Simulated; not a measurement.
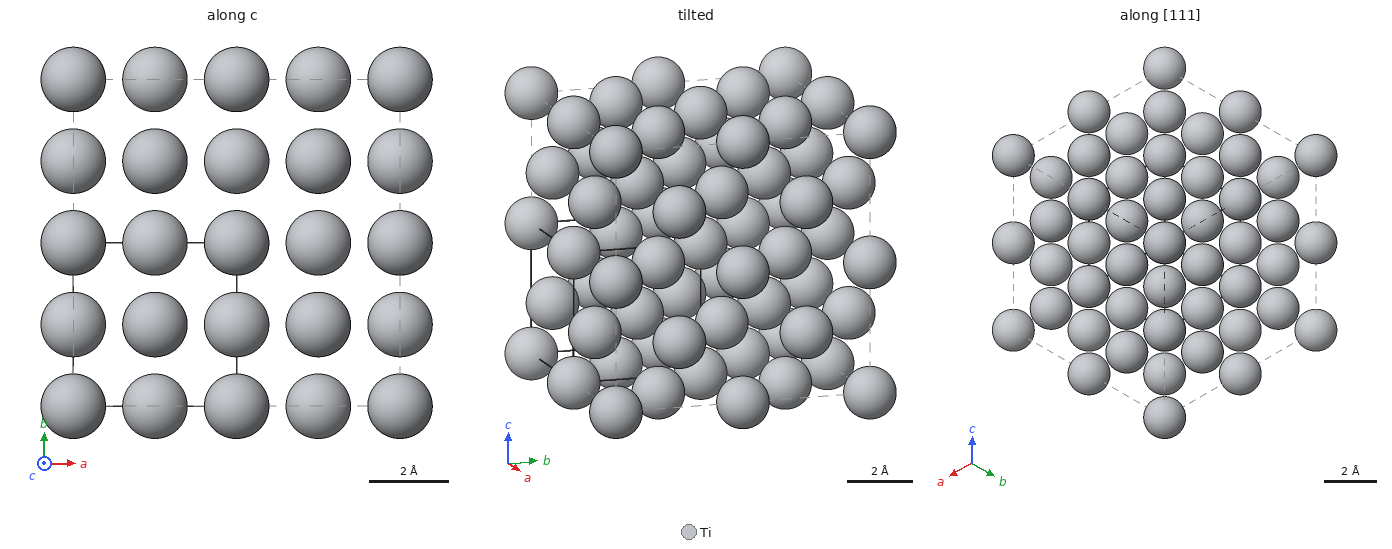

The figure gives a spheres-only picture of the atoms, viewed along the c axis, slightly off an axis and along [111]. A block of 2×2×2 cells is shown, with one conventional unit cell in solid outline.

Describe the arrangement of the atoms.

- The element is titanium.
- It is face-centred cubic, space group Fm-3m (No. 225).
- Among the common structure types it is face-centred cubic (Cu type).
- The cell holds four atoms.
- The neighbours of Ti are twelve Ti in a cuboctahedral arrangement at about 2.9 Å.

Starting structure: a structure as deposited in the Crystallography Open Database. The cell was then strained or its atoms displaced on purpose. A calculation with the program used it as input.

Timing: the run behind this took 4.9 s (wall time) on one thread of Intel Xeon 6975P-C (Granite Rapids), with a peak memory of 0.33 GiB. The host was shared, so the time is rough. The program was a development build.
